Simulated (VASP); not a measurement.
# Bands of TlBiSe₂ along high-symmetry lines, by element

TlBiSe₂ (space group R3̄m, No. 166), a = 4.282 Å and c = 22.755 Å. Computed with TB-mBJ in VASP (a plane-wave cutoff of 350 eV and 6 × 6 × 6 k-points). The size of the dots shows how much of each state lies on each element, as shares of the weight projected on atoms.

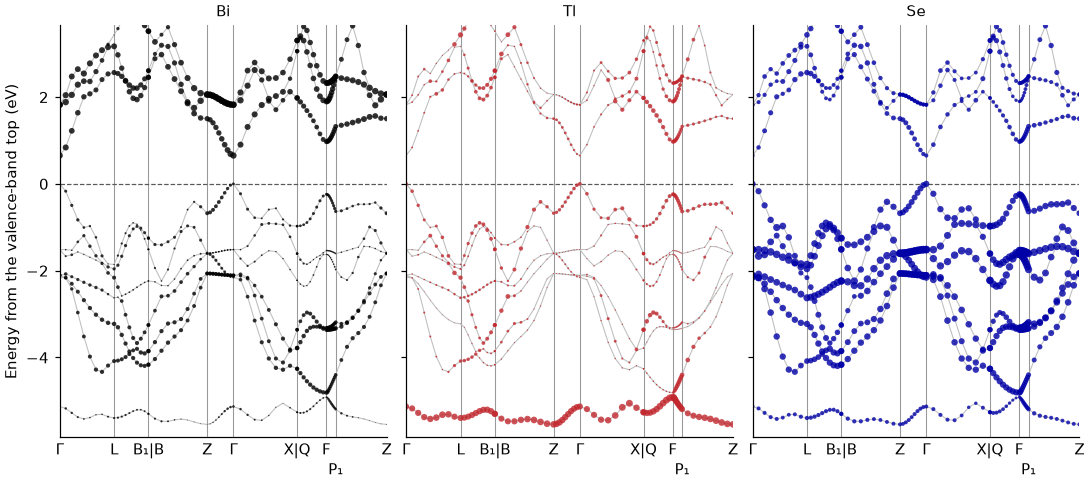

At the valence-band top, at Γ, 64 % of the weight lies on Se, 23 % on Tl and 13 % on Bi. At the conduction-band bottom, at Γ, 66 % of the weight lies on Bi, 28 % on Se and 6 % on Tl. Both band edges lie at Γ on this path. The smallest gap on the path, 0.65 eV, is a vertical one to within 0.01 eV. Spin–orbit coupling is left out; with Bi and Tl in the crystal it would split and shift some of these bands, gaps included.

Measured cost: 88 s on 8 MPI ranks of Intel Xeon Platinum 8259CL at 2.50GHz (Skylake/Cascade Lake), shared host (VASP, SCF and bands, TB-mBJ, TlBiSe2, 4 atoms, k-mesh 6×6×6, cutoff 350 eV).
